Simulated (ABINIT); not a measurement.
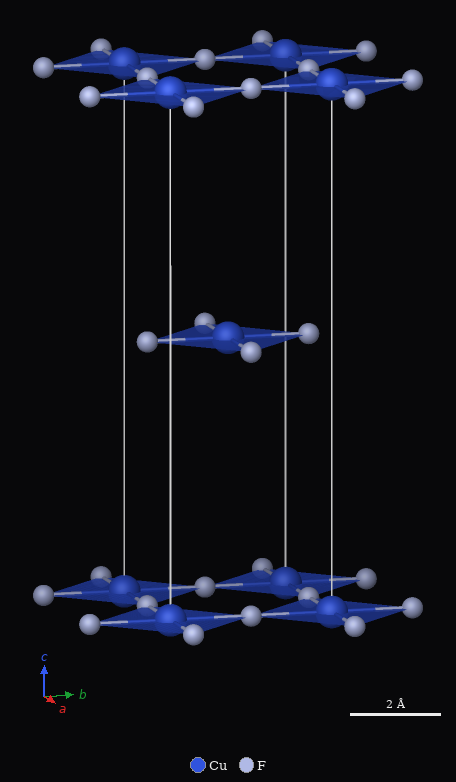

*The structure as given in the input (polyhedral view of the cell 2 times as large as that of the calculation, set on its symmetry axes, seen slightly off an axis; polyhedra are completed across the faces of the cell). An atom can appear more than once, as a periodic image.*

## Run report: CuF₂, positron calculation (part 1 of 2)

CuF₂ (I4/mmm, 3 atoms in the cell), computed with Kohn-Sham DFT of a periodic cell, LDA, JTH PAW LDA v2.0, no spin polarisation (ABINIT 10.8.3).

The structure derives from a Materials Project entry.

**The input**
```
# Datasets
ndtset 2

# Pseudopotentials
pp_dirpath "./"
pseudos "Cu.LDA_PW-JTH.xml, F.LDA_PW-JTH.xml"

# Structure
acell 3*1.0 Angstrom
rprim
    -1.8663990000     1.8663990000     5.9669310000
     1.8663990000    -1.8663990000     5.9669310000
     1.8663990000     1.8663990000    -5.9669310000
ntypat 2
znucl 29 9
natom 3
typat 1 2 2
xred
            0.0            0.0            0.0
            0.0            1/2            1/2
            1/2            0.0            1/2

# Plane-wave basis
ecut 22.0
pawecutdg 44.0

# Exchange and correlation
ixc 7

# SCF cycle
nstep 80

# Output
iomode 3
prteig 0
prtebands 0
prtwf 0

# Dataset 1: electrons
kptopt1 1
ngkpt1 7 7 7
nshiftk1 1
shiftk1 0.0 0.0 0.0
nband1 21
occopt1 3
tsmear1 0.05 eV
tolvrs1 1.0e-10
prtden1 1

# Dataset 2: positron in the electrons' density
positron2 1
ixcpositron2 31
getden2 1
kptopt2 0
nkpt2 1
kpt2 0.0 0.0 0.0
nband2 1
occopt2 2
occ2 1.0
posocc2 1.0
toldfe2 1.0e-7
nline2 10
nnsclo2 2
optforces2 0
optstress2 0
prtden2 0
```

Launch command:
```bash
abinit run.abi > log 2>&1
```

**Output**
```
.Version 10.8.3 of ABINIT
 DATASET    1 : space group I4/m m m (#139); Bravais tI (body-center tetrag.)
================================================================================
 Values of the parameters that define the memory need for DATASET  1.
     intxc =       0    ionmov =       0      iscf =      17    lmnmax =      18
     lnmax =       6     mgfft =      54  mpssoang =       3    mqgrid =    3001
     natom =       3  nloc_mem =       2    nspden =       1   nspinor =       1
    nsppol =       1      nsym =      16    n1xccc =       1    ntypat =       2
    occopt =       3   xclevel =       1
       mpw =        2808          nfft =      157464          nkpt =          40
 PAW method is used; the additional fine FFT grid is defined by:
   mgfftf=        75    nfftf =    421875
================================================================================
================================================================================

 DATASET    2 : space group I4/m m m (#139); Bravais tI (body-center tetrag.)
================================================================================
 Values of the parameters that define the memory need for DATASET  2.
     intxc =       0    ionmov =       0      iscf =      17    lmnmax =      18
     lnmax =       6     mgfft =      54  mpssoang =       3    mqgrid =    3001
     natom =       3  nloc_mem =       2    nspden =       1   nspinor =       1
    nsppol =       1      nsym =      16    n1xccc =       1    ntypat =       2
    occopt =       2   xclevel =       1
       mpw =        1388          nfft =      157464          nkpt =           1
 PAW method is used; the additional fine FFT grid is defined by:
   mgfftf=        75    nfftf =    421875
================================================================================
================================================================================

--------------------------------------------------------------------------------
------------- Echo of variables that govern the present computation ------------
--------------------------------------------------------------------------------
 -outvars: echo values of preprocessed input variables --------
            acell      1.8897261259E+00  1.8897261259E+00  1.8897261259E+00 Bohr
              amu      6.35460000E+01  1.89984032E+01
             ecut      2.20000000E+01 Hartree
           getden1          0
           getden2          1
              ixc           7
      ixcpositron1          1
      ixcpositron2         31
           jdtset        1    2
           kptopt1          1
           kptopt2          0
         kptrlatt        7    0    0      0    7    0      0    0    7
          kptrlen1     4.93777613E+01
          kptrlen2     3.00000000E+01
            natom           3
            nband1         21
            nband2          1
           ndtset           2
            ngfft          54      54      54
          ngfftdg          75      75      75
             nkpt1         40
             nkpt2          1
            nline1          4
            nline2         10
           nnsclo1          0
           nnsclo2          2
            nstep          80
             nsym          16
           ntypat           2
           occopt1          3
           occopt2          2
        optforces1          2
        optforces2          0
        optstress1          1
        optstress2          0
        pawecutdg      4.40000000E+01 Hartree
         positron1          0
         positron2          1
           prtden1          1
           prtden2          0
        prtebands           0
           prteig           0
            prtwf           0
            rprim     -1.8663990000E+00  1.8663990000E+00  5.9669310000E+00
                       1.8663990000E+00 -1.8663990000E+00  5.9669310000E+00
                       1.8663990000E+00  1.8663990000E+00 -5.9669310000E+00
           shiftk1     0.00000000E+00  0.00000000E+00  0.00000000E+00
           shiftk2     5.00000000E-01  5.00000000E-01  5.00000000E-01
          spgroup         139
           toldfe1     0.00000000E+00 Hartree
           toldfe2     1.00000000E-07 Hartree
           tolvrs1     1.00000000E-10
           tolvrs2     0.00000000E+00
           tsmear1     1.83746611E-03 Hartree
           tsmear2     1.00000000E-02 Hartree
            typat      1  2  2
           useylm           1
           xangst      0.0000000000E+00  0.0000000000E+00  0.0000000000E+00
                       1.8663990000E+00  0.0000000000E+00  0.0000000000E+00
                       0.0000000000E+00  1.8663990000E+00  0.0000000000E+00
            xcart      0.0000000000E+00  0.0000000000E+00  0.0000000000E+00
                       3.5269829517E+00  0.0000000000E+00  0.0000000000E+00
                       0.0000000000E+00  3.5269829517E+00  0.0000000000E+00
             xred      0.0000000000E+00  0.0000000000E+00  0.0000000000E+00
                       1.6559961985E-17  5.0000000000E-01  5.0000000000E-01
                       5.0000000000E-01  1.6559961985E-17  5.0000000000E-01
            znucl       29.00000    9.00000

================================================================================

 chkinp: Checking input parameters for consistency, jdtset=   1.

 chkinp: Checking input parameters for consistency, jdtset=   2.

================================================================================
== DATASET  1 ==================================================================

--- !DatasetInfo
iteration_state: {dtset: 1, }
dimensions: {natom: 3, nkpt: 40, mband: 21, nsppol: 1, nspinor: 1, nspden: 1, mpw: 2808, }
cutoff_energies: {ecut:  22.0, pawecutdg:  44.0, }
electrons: {nelect:   3.30000000E+01, charge:   0.00000000E+00, occopt:   3.00000000E+00, tsmear:   1.83746611E-03, }
meta: {optdriver: 0, ionmov: 0, optcell: 0, iscf: 17, paral_kgb: 0, }
...

 Exchange-correlation functional for the present dataset will be:
  LDA: Perdew-Wang 92 LSD fit to Ceperley-Alder data - ixc=7
  J.P.Perdew and Y.Wang, PRB 45, 13244 (1992)

 Real(R)+Recip(G) space primitive vectors, cartesian coordinates (Bohr,Bohr^-1):
 R(1)= -3.5269830  3.5269830 11.2758654  G(1)=  0.0000000  0.1417642  0.0443425
 R(2)=  3.5269830 -3.5269830 11.2758654  G(2)=  0.1417642  0.0000000  0.0443425
 R(3)=  3.5269830  3.5269830-11.2758654  G(3)=  0.1417642  0.1417642  0.0000000
 Unit cell volume ucvol=  5.6106942E+02 bohr^3
 Angles (23,13,12)=  1.46756376E+02  1.46756376E+02  4.77246437E+01 degrees

 Coarse grid specifications (used for wave-functions):

 getcut: wavevector=  0.0000  0.0000  0.0000  ngfft=  54  54  54
         ecut(hartree)=     22.000   => boxcut(ratio)=   2.07607

 Fine grid specifications (used for densities):

 getcut: wavevector=  0.0000  0.0000  0.0000  ngfft=  75  75  75
         ecut(hartree)=     44.000   => boxcut(ratio)=   2.00996

--- Pseudopotential description ------------------------------------------------
- pspini: atom type   1  psp file is ./Cu.LDA_PW-JTH.xml
 Pseudopotential format is: paw10
 basis_size (lnmax)=  6 (lmn_size= 18), orbitals=   0   0   1   1   2   2
 Spheres core radius: rc_sph= 2.00090475
 Shapefunction is SIN type: shapef(r)=[sin(pi*r/rshp)/(pi*r/rshp)]**2
 Radius for shape functions =  1.80603571
 Compensation charge density is not taken into account in XC energy/potential

- pspini: atom type   2  psp file is ./F.LDA_PW-JTH.xml
 Pseudopotential format is: paw10
 basis_size (lnmax)=  4 (lmn_size=  8), orbitals=   0   0   1   1
 Spheres core radius: rc_sph= 1.40288605
 Shapefunction is SIN type: shapef(r)=[sin(pi*r/rshp)/(pi*r/rshp)]**2
 Radius for shape functions =  1.20455331
 Compensation charge density is not taken into account in XC energy/potential

   1.57170386E+03                                ecore*ucvol(ha*bohr**3)
--------------------------------------------------------------------------------

================================================================================

--- !BeginCycle
iteration_state: {dtset: 1, }
solver: {iscf: 17, nstep: 80, nline: 4, wfoptalg: 10, }
tolerances: {tolvrs: 1.00E-10, }
...

     iter   Etot(hartree)      deltaE(h)  residm     nres2
 ETOT  1  -241.88869880278    -2.419E+02 5.931E+01 8.537E+01
 ETOT  2  -247.00431917364    -5.116E+00 9.142E-02 2.349E+02
 ETOT  3  -246.87104103131     1.333E-01 7.267E-02 6.074E+01
 ETOT  4  -246.83772249794     3.332E-02 5.362E-03 1.791E+01
 ETOT  5  -246.81773803751     1.998E-02 4.872E-02 4.877E+00
 ETOT  6  -246.81332517727     4.413E-03 1.897E-03 1.111E+00
 ETOT  7  -246.81280082439     5.244E-04 8.975E-04 2.286E-01
 ETOT  8  -246.81246722193     3.336E-04 5.550E-05 1.738E-01
 ETOT  9  -246.81194681457     5.204E-04 2.414E-04 2.865E-02
 ETOT 10  -246.81197507771    -2.826E-05 1.540E-05 1.518E-02
 ETOT 11  -246.81219784613    -2.228E-04 1.139E-04 4.394E-03
 ETOT 12  -246.81224490441    -4.706E-05 2.191E-05 1.376E-03
 ETOT 13  -246.81226579981    -2.090E-05 2.564E-05 4.139E-04
 ETOT 14  -246.81226711610    -1.316E-06 5.379E-05 2.922E-05
 ETOT 15  -246.81226727504    -1.589E-07 4.172E-06 1.510E-05
 ETOT 16  -246.81226728040    -5.362E-09 1.534E-05 2.673E-06
 ETOT 17  -246.81226727864     1.765E-09 1.059E-06 6.106E-07
 ETOT 18  -246.81226728099    -2.350E-09 1.628E-06 1.789E-07
 ETOT 19  -246.81226728093     5.411E-11 4.658E-07 1.941E-08
 ETOT 20  -246.81226728093     1.648E-12 5.969E-07 1.558E-09
 ETOT 21  -246.81226728095    -2.026E-11 2.011E-07 2.209E-10
 ETOT 22  -246.81226728095    -1.364E-12 2.603E-07 1.922E-11

 At SCF step   22       nres2   =  1.92E-11 < tolvrs=  1.00E-10 =>converged.

 Cartesian components of stress tensor (hartree/bohr^3)
  sigma(1 1)=  1.69606635E-04  sigma(3 2)=  0.00000000E+00
  sigma(2 2)=  1.69606635E-04  sigma(3 1)=  0.00000000E+00
  sigma(3 3)=  1.10650321E-05  sigma(2 1)=  0.00000000E+00

--- !ResultsGS
iteration_state: {dtset: 1, }
comment   : Summary of ground state results
lattice_vectors:
- [ -3.5269830,   3.5269830,  11.2758654, ]
- [  3.5269830,  -3.5269830,  11.2758654, ]
- [  3.5269830,   3.5269830, -11.2758654, ]
lattice_lengths: [  12.32982,   12.32982,   12.32982, ]
lattice_angles: [146.756, 146.756,  47.725, ] # degrees, (23, 13, 12)
lattice_volume:   5.6106942E+02
convergence: {deltae: -1.364E-12, res2:  1.922E-11, residm:  2.603E-07, diffor: null, }
etotal    :  -2.46812267E+02
entropy   :   0.00000000E+00
fermie    :  -1.36762711E-01
cartesian_stress_tensor: # hartree/bohr^3
- [  1.69606635E-04,   0.00000000E+00,   0.00000000E+00, ]
- [  0.00000000E+00,   1.69606635E-04,   0.00000000E+00, ]
- [  0.00000000E+00,   0.00000000E+00,   1.10650321E-05, ]
pressure_GPa:  -3.4352E+00
xred      :
- [  0.0000E+00,   0.0000E+00,   0.0000E+00, Cu]
- [  1.6560E-17,   5.0000E-01,   5.0000E-01,  F]
- [  5.0000E-01,   1.6560E-17,   5.0000E-01,  F]
cartesian_forces: # hartree/bohr
- [ -0.00000000E+00,  -0.00000000E+00,  -0.00000000E+00, ]
- [ -0.00000000E+00,  -0.00000000E+00,  -0.00000000E+00, ]
- [ -0.00000000E+00,  -0.00000000E+00,  -0.00000000E+00, ]
force_length_stats: {min:   0.00000000E+00, max:   0.00000000E+00, mean:   0.00000000E+00, }
...

 Integrated electronic density in atomic spheres:
 ------------------------------------------------
 Atom  Sphere_radius  Integrated_density
    1        2.00090         17.24664473
    2        1.40289          5.63719069
    3        1.40289          5.63719069

================================================================================

 ----iterations are completed or convergence reached----
```

Time and hardware: the ABINIT run behind this (3 atoms in its input) needed 5.7 min (wall time) on one thread of Intel Xeon Platinum 8259CL (Skylake/Cascade Lake). The host was shared, so the time is rough.
